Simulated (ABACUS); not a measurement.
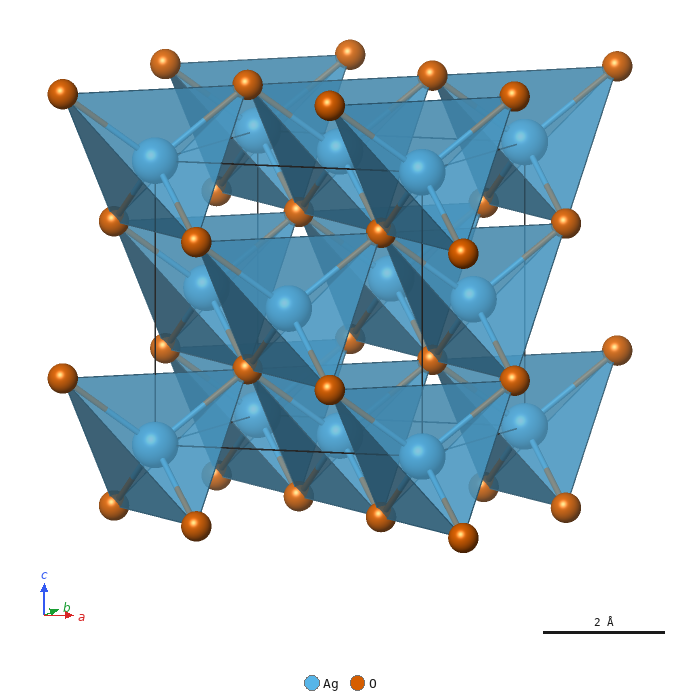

Fig. 1: The input geometry (polyhedral view of the cell 4 times as large as that of the calculation, set on its symmetry axes, seen slightly off an axis; polyhedra are completed across the faces of the cell).

## AgO: single-point calculation at one volume of an equation of state (part 1 of 2)

AgO (2 atoms in the cell), computed with Kohn-Sham DFT of a periodic cell, PBE, PseudoDojo NC SR 0.4.1 PBE standard, no spin polarisation (ABACUS 3.10.1).

The structure derives from an entry of the Crystallography Open Database. It belongs to a series of runs on one base structure; here: volume scaled by 0.96.

The input
```
INPUT_PARAMETERS
suffix              AgO
calculation         scf
basis_type          lcao
pseudo_dir          ./
orbital_dir         ./
symmetry            1
dft_functional      pbe
ecutwfc             100
pseudo_rcut         10
nspin               1
nbands              14
ks_solver           genelpa
smearing_method     fd
smearing_sigma      0.00367493
scf_thr             1e-07
scf_nmax            100
mixing_type         broyden
mixing_beta         0.7
cal_force           1
cal_stress          1
out_mul             1
```

File STRU
```
ATOMIC_SPECIES
Ag 107.8682 Ag.upf
O 15.9990 O.upf

NUMERICAL_ORBITAL
Ag_confined-atom_7au_2s1p1d.orb
O_confined-atom_6au_1s1p.orb

LATTICE_CONSTANT
1.8897261246

LATTICE_VECTORS
0.0000000000 2.3754554700 2.3754554700
2.3754554700 0.0000000000 2.3754554700
2.3754554700 2.3754554700 0.0000000000

ATOMIC_POSITIONS
Direct

Ag
0.0
1
0.0000000000 0.0000000000 0.0000000000 1 1 1

O
0.0
1
0.7500000000 0.7500000000 0.7500000000 1 1 1
```

File KPT
```
K_POINTS
0
Gamma
10 10 10 0 0 0
```

Run on 4 threads of AMD EPYC (Zen 3), 24 GiB of memory available, shared host.

Command:
```bash
OMP_NUM_THREADS=1 mpirun -np 4 abacus > log
```

Output
```
ABACUS v3.10.1

               Atomic-orbital Based Ab-initio Computation at UStc

 ------------------------------------------------------------------------------------

 READING GENERAL INFORMATION
                           global_out_dir = OUT.AgO/
                           global_in_card = INPUT
                               pseudo_dir = ./
                              orbital_dir = ./
                                    DSIZE = 4
                                    GSIZE = 1

 READING UNITCELL INFORMATION
                                    ntype = 2
                  lattice constant (Bohr) = 1.88973
              lattice constant (Angstrom) = 1

 READING ATOM TYPE 1
                               atom label = Ag
                      L=0, number of zeta = 2
                      L=1, number of zeta = 1
                      L=2, number of zeta = 1
             number of atom for this type = 1

 READING ATOM TYPE 2
                               atom label = O
                      L=0, number of zeta = 1
                      L=1, number of zeta = 1
             number of atom for this type = 1

                        TOTAL ATOM NUMBER = 2
DIRECT COORDINATES
    atom                   x                   y                   z     mag                  vx                  vy                  vz
taud_Ag1            0.0000000000        0.0000000000        0.0000000000  0.0000        0.0000000000        0.0000000000        0.0000000000
taud_O1            0.7500000000        0.7500000000        0.7500000000  0.0000        0.0000000000        0.0000000000        0.0000000000

                          Volume (Bohr^3) = 180.912
                             Volume (A^3) = 26.8084

 Lattice vectors: (Cartesian coordinate: in unit of a_0)
                   +0            +2.37546            +2.37546
             +2.37546                  +0            +2.37546
             +2.37546            +2.37546                  +0
 Reciprocal vectors: (Cartesian coordinate: in unit of 2 pi/a_0)
            -0.210486           +0.210486           +0.210486
            +0.210486           -0.210486           +0.210486
            +0.210486           +0.210486           -0.210486
 The esolver type has been set to : ksdft_lcao

                PAO radial cut off (Bohr) = 10

 Read in pseudopotential file is Ag.upf
                     pseudopotential type = NC
          exchange-correlation functional = PBE
                 nonlocal core correction = 1
                        valence electrons = 19
                                     lmax = 2
                           number of zeta = 4
                     number of projectors = 6
                           L of projector = 0
                           L of projector = 0
                           L of projector = 1
                           L of projector = 1
                           L of projector = 2
                           L of projector = 2
                PAO radial cut off (Bohr) = 10

 Read in pseudopotential file is O.upf
                     pseudopotential type = NC
          exchange-correlation functional = PBE
                 nonlocal core correction = 1
                        valence electrons = 6
                                     lmax = 2
                           number of zeta = 2
                     number of projectors = 5
                           L of projector = 0
                           L of projector = 0
                           L of projector = 1
                           L of projector = 1
                           L of projector = 2
     initial pseudo atomic orbital number = 14

 SETUP THE ELECTRONS NUMBER
            electron number of element Ag = 19
      total electron number of element Ag = 19
             electron number of element O = 6
       total electron number of element O = 6
            AUTOSET number of electrons:  = 25
                           occupied bands = 13
                                   NLOCAL = 14
                                   NBANDS = 14
                                   NBANDS = 14
                                   NLOCAL = 14

%%%%%%%%%%%%%%%%%%%%%%%%%%%%%%%%%%%%%%%%%%%%%%%%%%%%%%%%%%%%%%%%%%%%%%%%%%%%%%%%%%%%%%%%%%%%%%%%%%%%%%%%%%
 Warning: the number of valence electrons in pseudopotential > 11 for Ag: [Kr] 4d10 5s1
 Pseudopotentials with additional electrons can yield (more) accurate outcomes, but may be less efficient.
 If you're confident that your chosen pseudopotential is appropriate, you can safely ignore this warning.
%%%%%%%%%%%%%%%%%%%%%%%%%%%%%%%%%%%%%%%%%%%%%%%%%%%%%%%%%%%%%%%%%%%%%%%%%%%%%%%%%%%%%%%%%%%%%%%%%%%%%%%%%%

 SETUP THE PLANE WAVE BASIS
 energy cutoff for charge/potential (unit:Ry) = 400
            fft grid for charge/potential = [ 45, 45, 45 ]
                        fft grid division = [ 3, 3, 3 ]
        big fft grid for charge/potential = [ 15, 15, 15 ]
                                     nbxx = 900
                                     nrxx = 24300

 SETUP PLANE WAVES FOR CHARGE/POTENTIAL
                    number of plane waves = 24357
                         number of sticks = 1111

 PARALLEL PW FOR CHARGE/POTENTIAL
     PROC   COLUMNS(POT)             PW
        1            278           6090
        2            278           6090
        3            278           6090
        4            277           6087
 --------------- sum -------------------
        4           1111          24357
                            number of |g| = 274
                                  max |g| = 36.1523
                                  min |g| = 0.132913

----------- Double Check Mixing Parameters Begin ------------
mixing_type: broyden
mixing_beta: 0.7
mixing_gg0: 1
mixing_gg0_min: 0.1
mixing_ndim: 8
----------- Double Check Mixing Parameters End ------------

 LATTICE VECTORS: (CARTESIAN COORDINATE: IN UNIT OF A0)
                   +0            +2.37546            +2.37546
             +2.37546                  +0            +2.37546
             +2.37546            +2.37546                  +0
                       right hand lattice = 1
                                   NORM_A = 3.3594
                                   NORM_B = 3.3594
                                   NORM_C = 3.3594
                           ALPHA (DEGREE) = 60
                           BETA  (DEGREE) = 60
                           GAMMA (DEGREE) = 60

 The lattice vectors have been changed (STRU_SIMPLE.cif)

(for optimal symmetric configuration:)
                             BRAVAIS TYPE = 3
                     BRAVAIS LATTICE NAME = 03. Cubic F (face-centered)
                                    ibrav = 3
                                    IBRAV = 3
                                  BRAVAIS = FACE CENTERED CUBIC
                       LATTICE CONSTANT A = 4.75091
Original cell was already a primitive cell.
                        ROTATION MATRICES = 48
              PURE POINT GROUP OPERATIONS = 24
                   SPACE GROUP OPERATIONS = 24
                                       C2 = 3
                                       C3 = 8
                                       C4 = 0
                                       C6 = 0
                                       S1 = 6
                                       S3 = 0
                                       S4 = 6
                                       S6 = 0
                              POINT GROUP = T_d
                                       C2 = 3
                                       C3 = 8
                                       C4 = 0
                                       C6 = 0
                                       S1 = 6
                                       S3 = 0
                                       S4 = 6
                                       S6 = 0
               POINT GROUP IN SPACE GROUP = T_d

 SETUP K-POINTS
                                    nspin = 1
                   Input type of k points = Monkhorst-Pack(Gamma)
                                   nkstot = 1000
                       right hand lattice = 1
(for reciprocal lattice: )
                             BRAVAIS TYPE = 2
                     BRAVAIS LATTICE NAME = 02. Cubic I (body-centered)
                                    ibrav = 2
                       right hand lattice = 1
(for k-lattice: )
                             BRAVAIS TYPE = 2
                     BRAVAIS LATTICE NAME = 02. Cubic I (body-centered)
                                    ibrav = 2
                       right hand lattice = 1
                        ROTATION MATRICES = 48
                               nkstot_ibz = 47
K-POINTS REDUCTION ACCORDING TO SYMMETRY
     IBZ    DIRECT_X    DIRECT_Y    DIRECT_Z  WEIGHT  ibz2bz
       1  0.00000000  0.00000000  0.00000000  0.0010       0
       2  0.10000000  0.10000000  0.10000000  0.0080       1
       3  0.20000000  0.20000000  0.20000000  0.0080       2
       4  0.30000000  0.30000000  0.30000000  0.0080       3
       5  0.40000000  0.40000000  0.40000000  0.0080       4
       6  0.50000000  0.50000000  0.50000000  0.0040       5
       7  0.10000000  0.10000000  0.00000000  0.0060      11
       8  0.20000000  0.20000000  0.10000000  0.0240      12
       9  0.30000000  0.30000000  0.20000000  0.0240      13
      10  0.40000000  0.40000000  0.30000000  0.0240      14
      11  0.50000000  0.50000000  0.40000000  0.0240      15
      12  0.50000000  0.40000000  0.40000000  0.0240      16
      13  0.40000000  0.30000000  0.30000000  0.0240      17
      14  0.30000000  0.20000000  0.20000000  0.0240      18
      15  0.10000000  0.10000000  0.20000000  0.0120      19
      16  0.20000000  0.20000000  0.00000000  0.0060      22
      17  0.30000000  0.30000000  0.10000000  0.0240      23
      18  0.40000000  0.40000000  0.20000000  0.0240      24
      19  0.50000000  0.50000000  0.30000000  0.0240      25
      20 -0.40000000  0.40000000  0.40000000  0.0240      26
      21  0.50000000  0.30000000  0.30000000  0.0240      27
      22  0.40000000  0.20000000  0.20000000  0.0120      28
      23  0.30000000  0.30000000  0.00000000  0.0060      33
      24  0.40000000  0.40000000  0.10000000  0.0240      34
      25  0.50000000  0.50000000  0.20000000  0.0240      35
      26 -0.30000000  0.40000000  0.40000000  0.0240      36
      27 -0.40000000  0.30000000  0.30000000  0.0120      37
      28  0.40000000  0.40000000  0.00000000  0.0060      44
      29  0.50000000  0.50000000  0.10000000  0.0240      45
      30 -0.20000000  0.40000000  0.40000000  0.0120      46
[... 17 further k points ...]

                               nkstot now = 47
[... K-POINTS DIRECT COORDINATES: 47 rows ...]

           k-point number in this process = 47
       minimum distributed K point number = 47
[... stars of the k points ...]

[... K-POINTS CARTESIAN COORDINATES: 47 rows ...]

[... K-POINTS DIRECT COORDINATES: 47 rows ...]

 SETUP PLANE WAVES FOR WAVE FUNCTIONS
     energy cutoff for wavefunc (unit:Ry) = 100
              fft grid for wave functions = [ 45, 45, 45 ]
                    number of plane waves = 4015
                         number of sticks = 337

 PARALLEL PW FOR WAVE FUNCTIONS
     PROC   COLUMNS(POT)             PW
        1             84           1005
        2             84           1003
        3             85           1004
        4             84           1003
 --------------- sum -------------------
        4            337           4015

 SET NONLOCAL PSEUDOPOTENTIAL PROJECTORS
 SET NONLOCAL PSEUDOPOTENTIAL PROJECTORS
 max number of nonlocal projetors among all species is 6

 -------------------------------------------
 SELF-CONSISTENT
 -------------------------------------------

 SETUP SEARCHING RADIUS FOR PROGRAM TO SEARCH ADJACENT ATOMS
                  longest orb rcut (Bohr) = 7
   longest nonlocal projector rcut (Bohr) = 1.66
                     search radius (Bohr) = 17.3
              searching radius is (Bohr)) = 17.3
         searching radius unit is (Bohr)) = 1.89
                         PeriodicBoundary = 1
                        Radius(unit:lat0) = 9.17
                                   glayer = [ 5, 5, 5 ]
                             glayer_minus = [ 4, 4, 4 ]

Find the coordinate range of the input atom(unit:lat0).
                                  min_tau = [ -19, -19, -19 ]
                                  max_tau = [ 22.6, 22.6, 22.6 ]
                                BoxNumber = [ 9, 9, 9 ]

 SETUP EXTENDED REAL SPACE GRID FOR GRID INTEGRATION
                          real space grid = [ 45, 45, 45 ]
                 big cell numbers in grid = [ 15, 15, 15 ]
             meshcell numbers in big cell = [ 3, 3, 3 ]
                        extended fft grid = [ 21, 21, 21 ]
                dimension of extened grid = [ 58, 58, 58 ]
                            UnitCellTotal = 125
              Atom number in sub-FFT-grid = 2
    Local orbitals number in sub-FFT-grid = 14
                                ParaV.nnr = 3651
                                 init_chg = atomic

 LCAO ALGORITHM --------------- ION=   1  ELEC=   1--------------------------------

 Density error is 0.0915504364485
----------------------------------------------------------
     Energy           Rydberg                 eV
----------------------------------------------------------
 E_KohnSham     -342.3257435873      -4657.5806848739
 E_Harris       -344.2625155835      -4683.9318197496
 E_Fermi        0.8991085330         12.2329991693
----------------------------------------------------------

 LCAO ALGORITHM --------------- ION=   1  ELEC=   2--------------------------------
```

Cost: the PBE equation of state behind this (2 atoms in its input) took 2.5 s (wall time) on 4 MPI ranks of AMD EPYC 7B13 (Zen 3). The machine was shared, so the time is rough.
